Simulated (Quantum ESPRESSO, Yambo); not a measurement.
# A GW chain in Yambo: BaTe (Fm-3m), part 3 of 3

Aim: the G0W0 gap of BaTe (Fm-3m) on PBE with spin-orbit coupling, step by step.

Quantum ESPRESSO 7.5 and Yambo 5.3.0; PBE and many-body steps on it, plane waves. Known limits of the many-body steps: not at the basis limit; exchange with frozen shells missing.

So far. Step 3 (Bands along the symmetry lines): The gap is 1.263 eV, as in the run before at this level. Step 4 (Empty states on the mesh, 4×4×4 mesh, 160 bands): On this mesh the gap is 1.263 eV.

The database entry behind the starting cell differs from later determinations by our own check (about 0.2 % short), so it need not match the best structure at ambient conditions.

### Step 6. Screening and self-energy, 4×4×4 mesh, 160 bands, screening to 88.4 eV

Now the one-shot GW correction: screening in the RPA, then the self-energy of the levels asked for.

This step: G0W0 on PBE with spin-orbit coupling, plane waves, norm-conserving pseudopotentials.

Contents of gw4.in:

```
HF_and_locXC
gw0
dyson
ppa
em1d
rim_cut
RandQpts= 1000000
RandGvec= 1 RL
EXXRLvcs= 68 Ry
VXCRLvcs= 272 Ry
Chimod= "HARTREE"
% BndsRnXp
 1 | 160 |
%
NGsBlkXp= 6.5 Ry
% LongDrXp
 1 | 1 | 1 |
%
% GbndRnge
 1 | 160 |
%
DysSolver= "n"
ExtendOut
PPAPntXp= 27.21138 eV
% QPkrange
 1 | 1 | 23 | 30 |
 7 | 7 | 23 | 30 |
%
```

Run with:

```
$ OMP_NUM_THREADS=1 mpirun -n 4 yambo -F gw4.in -J gw4 -C gw4 > gw4.log
```

The program printed:

```text
 Yambo, version 5.3.0

 [02] CORE Variables Setup
 =========================

  [... cell, symmetries and grids as in the set-up ...]

  [02.05] Energies & Occupations
  ==============================

  [X] === General ===
  [X] Electronic Temperature                        :  0.000000  0.000000 [eV K]
  [X] Bosonic    Temperature                        :  0.000000  0.000000 [eV K]
  [X] Finite Temperature mode                       : no
  [X] El. density                                   :  0.30503E+24 [cm-3]
  [X] Fermi Level                                   :  6.917764 [eV]

  [X] === Gaps and Widths ===
  [X] Conduction Band Min                           :  1.262661 [eV]
  [X] Valence Band Max                              :  0.000000 [eV]
  [X] Filled Bands                                  :  26
  [X] Empty Bands                                   :   27  160
  [X] Direct Gap                                    :  1.631765 [eV]
  [X] Direct Gap localized at k                     :   7
  [X] Indirect Gap                                  :  1.262661 [eV]
  [X] Indirect Gap between kpts                     :   1   7
  [X] Last valence band width                       :  1.207348 [eV]
  [X] 1st conduction band width                     :  2.654581 [eV]

 [03] Transferred momenta grid and indexing
 ==========================================

 IBZ Q-points                                      :   8
 BZ  Q-points                                      :   64

 K/Q-points units:
 rlu = crystal or reduced units; cc = cartesian coordinates; iku = interal k-units

 Q [1]          [rlu]:  0.000000  0.000000  0.000000
 Q [2]          [rlu]:  0.35015E-18  0.35015E-18  0.25000
 Q [3]          [rlu]: -0.70030E-18 -0.70030E-18 -0.50000
 Q [4]          [rlu]:  0.66993E-17  0.25000      0.25000
 Q [5]          [rlu]:  0.31564E-17  0.25000      0.50000
 Q [6]          [rlu]: -0.70030E-18  0.25000     -0.25000
 Q [7]          [rlu]: -0.13399E-16 -0.50000     -0.50000
 Q [8]          [rlu]:  0.250000 -0.500000 -0.250000

 [04] Coloumb potential Random Integration (RIM)
 ===============================================

  [04.01] RIM initialization
  ==========================

  * Diagonal components only detected *

  8 x (sBL volume)        :  0.053905 [a.u.]
  sBZ random points       :  1000000
  Points outside the sBZ  :   7968281
  RL volume               :  0.431238 [a.u.]
  Integrated volume       :  0.432955 [a.u.]

  [04.02] RIM integrals
  =====================

  Gamma point sphere radius             :  0.068521 [a.u.]
  Points outside the sphere             :   800476
  [Int_sBZ(q=0) 1/q^2]*(Vol_sBZ)^(-1/3) =:  7.776341
                                 should be <:  7.795600

  Summary of Coulomb integrals for non-metallic bands |Q|[au] RIM/Bare

  Q [1] 0.100000E-4 0.997530 * Q [2] 0.206088 1.068862
  Q [4] 0.237970 1.068048 * Q [6] 0.336541 1.029920
  Q [5] 0.394629 1.023247 * Q [3] 0.412176 1.020326
  Q [7] 0.475940 1.016898 * Q [8] 0.532117 1.014084

 [05] Dipoles
 ============

  [05.01] Setup: observables and procedures
  =========================================

  [WARNING] [x,Vnl] slows the Dipoles computation. To neglect it rename the ns.kb_pp file

 [06] Dynamic Dielectric Matrix (PPA)
 ====================================

 [WR./gw4//ndb.pp]---------------------------------------------------------------
  Brillouin Zone Q/K grids (IBZ/BZ)                :    8   64    8   64
  RL vectors                                       :   6567 [WF]
  Coulomb cutoff potential                         : none
  Electronic Temperature                           :  0.000000 [K]
  Bosonic    Temperature                           :  0.000000 [K]
  PPA    diel. fun.  energies                      : Perdew, Burke & Ernzerhof(X)+Perdew, Burke & Ernzerhof(C)
  wavefunctions                                    : Perdew, Burke & Ernzerhof(X)+Perdew, Burke & Ernzerhof(C)
  Global Gauge                                     : length
  X matrix size                                    :  169
  X band range                                     :    1  160
  X e/h energy range                               : -1.000000 -1.000000 [eV]
  X Time ordering                                  : R
  X Hxc Kernel                                     : HARTREE
  X Drude frequency                                :  0.000000  0.000000
  X poles                                          :  100.0000 [o/o]
  RL vectors in the sum                            :   6567
  [r,Vnl] included                                 : yes
  Field direction                                  :  0.577350E-5  0.577350E-5  0.577350E-5
  BZ energy Double Grid                            : no
  BZ energy DbGd points                            : 0
  BZ Q point size factor                           : -1.000000
  X Optical Averaged directions                    : none

 [07] Local Exchange-Correlation + Non-Local Fock
 ================================================

 [VXC] Plane waves :   43655
 [EXS] Plane waves :   5601

 QP @ state[ 1 ] K range:  1  1
 QP @ state[ 1 ] b range:  23  30
 QP @ state[ 2 ] K range:   7   7
 QP @ state[ 2 ] b range:  23  30

 [xc] Functional : Perdew, Burke & Ernzerhof(X)+Perdew, Burke & Ernzerhof(C)
 [xc] LIBXC used to calculate xc functional
  PP Number of Atomic Species                      :  2
  NLCC RL compoments                               :   43655
  PP Number of Atomic Species                      :  2
  NLCC RL compoments                               :   43655

 [xc] E_xc :  -13.64325 [Ha]
      E_xc :  -27.28650 [Ry]

  Local XC kind (lXC) : Perdew, Burke & Ernzerhof(X)+Perdew, Burke & Ernzerhof(C)
  Non-Local XC kind (nlXC) : Hartree-Fock

  Corrections @ K [1] :  [eV]
 <23|nlXC|23> = -14.28191 -0.16527E-20 <23|lXC|23> = -11.49490  0.92332E-10
 <24|nlXC|24> = -14.28194  0.40425E-17 <24|lXC|24> = -11.49490  0.34533E-09
 <25|nlXC|25> = -14.28193  0.40083E-17 <25|lXC|25> = -11.49490  0.60535E-10
 <26|nlXC|26> = -14.28192 -0.88564E-17 <26|lXC|26> = -11.49490  0.12211E-09
 <27|nlXC|27> = -4.327348  0.13873E-18 <27|lXC|27> = -8.550750  0.933190E-8
 <28|nlXC|28> = -4.327293 -0.86424E-18 <28|lXC|28> = -8.550751  0.256132E-8
 <29|nlXC|29> = -4.327247 -0.41728E-18 <29|lXC|29> = -8.550751  0.142966E-8
 <30|nlXC|30> = -4.327254  0.17971E-17 <30|lXC|30> = -8.550751 -0.108027E-7

  Corrections @ K [7] :  [eV]
 <23|nlXC|23> = -14.24318  0.10175E-16 <23|lXC|23> = -11.09445  0.123222E-8
 <24|nlXC|24> = -14.24317 -0.34230E-17 <24|lXC|24> = -11.09444 -0.10820E-09
 <25|nlXC|25> = -14.14420  0.63362E-17 <25|lXC|25> = -11.24003  0.37469E-09
 <26|nlXC|26> = -14.14420 -0.35806E-17 <26|lXC|26> = -11.24003  0.78418E-09
 <27|nlXC|27> = -4.099147 -0.65565E-18 <27|lXC|27> = -7.659379  0.147402E-8
 <28|nlXC|28> = -4.099146 -0.94385E-18 <28|lXC|28> = -7.659378 -0.102478E-8
 <29|nlXC|29> = -5.792762  0.75750E-20 <29|lXC|29> = -10.45745  0.378681E-8
 <30|nlXC|30> = -5.792762  0.29515E-18 <30|lXC|30> = -10.45745 -0.390162E-8

 [08] Dyson equation: Newton solver
 ==================================

  [08.01] G0W0 (W PPA)
  ====================

  [  GW  ] Bands range     :    1  160
  [GW/PPA] G damping       :  0.100000 [eV]

  QP @ state[ 1 ] K range:  1  1
  QP @ state[ 1 ] b range:  23  30
  QP @ state[ 2 ] K range:   7   7
  QP @ state[ 2 ] b range:  23  30

   Sc/G bands                                       :    1  160
   Sc/G damping                                     :  0.100000 ev
   Sc bands terminator                              : no
   Sx RL components                                 :   5601

   QP @ state[ 1 ] K range                          :  1  1
   QP @ state[ 1 ] b range                          :  23  30
   QP @ state[ 2 ] K range                          :   7   7
   QP @ state[ 2 ] b range                          :  23  30
   GF energies kind                                 : Perdew, Burke & Ernzerhof(X)+Perdew, Burke & Ernzerhof(C)
   GF WF`s kind                                     : Perdew, Burke & Ernzerhof(X)+Perdew, Burke & Ernzerhof(C)
   Xs energies kind                                 : Perdew, Burke & Ernzerhof(X)+Perdew, Burke & Ernzerhof(C)
   Xs WF`s kind                                     : Perdew, Burke & Ernzerhof(X)+Perdew, Burke & Ernzerhof(C)

 [11] Game Over & Game summary
```

This step gave:

| Quantity | Value |
| --- | --- |
| G0W0 gap on the points computed | 2.595 eV |
| starting gap on the mesh | 1.263 eV |
| k of the valence top | 0, 0, 0 |
| k of the conduction bottom | 0, -0.5, -0.5 |
| least direct G0W0 gap on the computed points | 2.971 eV |
| Z at the valence top | 0.8015 |
| Z at the conduction bottom | 0.8217 |

The gap on the mesh goes from 1.26 eV to 2.60 eV, a correction of +1.33 eV.

Limits: finite bands, cutoff and mesh; exchange with frozen shells missing. v1 is the top filled band, c1 the lowest empty one. Levels before and after the correction, in eV, zero at the valence-band top of each column:

|  | conduction bottom | valence top |
| --- | --- | --- |
| Kohn-Sham | 1.26 | 0.00 |
| G0W0 | 2.60 | 0.00 |

|  | level | energy (eV) |
| --- | --- | --- |
| Kohn-Sham | Γ v3-v1 | 0.000 |
| Kohn-Sham | Γ c1-c3 | 2.659 |
| Kohn-Sham | (0 -0.5 -0.5) v3 | -0.884 |
| Kohn-Sham | (0 -0.5 -0.5) v2-v1 | -0.369 |
| Kohn-Sham | (0 -0.5 -0.5) c1-c2 | 1.263 |
| Kohn-Sham | (0 -0.5 -0.5) c3 | 4.205 |
| G0W0 | Γ v3-v1 | 0.000 |
| G0W0 | Γ c1-c3 | 4.222 |
| G0W0 | (0 -0.5 -0.5) v3 | -0.928 |
| G0W0 | (0 -0.5 -0.5) v2-v1 | -0.377 |
| G0W0 | (0 -0.5 -0.5) c1-c2 | 2.595 |
| G0W0 | (0 -0.5 -0.5) c3 | 6.122 |

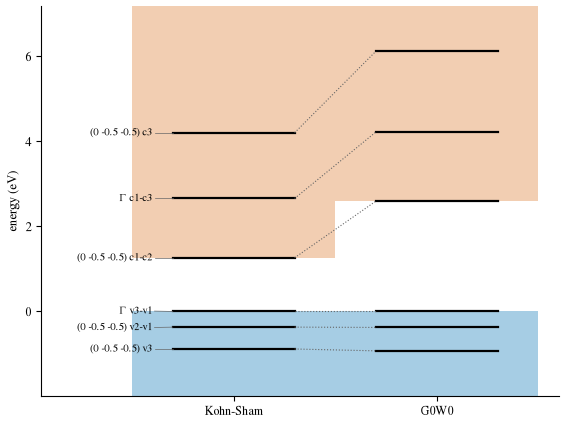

Levels before and after the correction. Shaded: valence and conduction bands.

### Step 7. Where the time went

Times are wall times on the hardware named with each run, good to a factor of about two.

| step | time | memory (GiB) |
| --- | --- | --- |
| ground state | 38 s | 0.63 |
| bands along the symmetry lines | 33 s | 0.42 |
| empty states on the mesh | 45 s | 0.85 |

### Step 8. What came out

| Quantity | Value |
| --- | --- |
| PBE gap | 1.26 eV, indirect |
| G0W0 gap on the mesh | 2.60 eV |
| GW settings | 4×4×4 mesh, 160 bands, screening to 88.4 eV, Godby-Needs plasmon pole |
| known limits | not at the basis limit; exchange with frozen shells missing |

**Reading.** G0W0 moves the gap on the mesh from 1.26 eV to 2.60 eV (+1.33 eV), with Z of 0.80 and 0.82 at the edges. Only 2 of the mesh's irreducible points were corrected, so a valley elsewhere could overtake. The dearest step here is «screening and self-energy». Bands and cutoff are finite, so the gap is not at the basis limit. The miss can reach some tenths of an eV and take either sign; the mesh is an error of its own. In the G0W0 run levels were corrected at 2 k points alone, so a gap called «on the mesh» is the least over those, and an edge elsewhere would be missed. The norm-conserving file of at least one element keeps a d shell over frozen s and p shells of the same row. Exchange with those shells is missing from the self-energy, an error of 0.3 to 0.9 eV in cases checked, whose sign depends on which edge lies on those atoms.

[Paths, hosts, dates, memory and timing lines, banners, echoed tables and standing remarks are left out of the program output.]

[Logs are printed without paths, hosts, clocks, repeated set-up lines and the standing remarks that a program may print on its own settings, such as how far it seeks lower states.]

[Runs of the session that timed out or met a known fault of the program may be left out.]

[Hosts, paths, dates, database ids (printed as entryN), source tags and the programs' standing remarks are cut or masked in the printed files.]
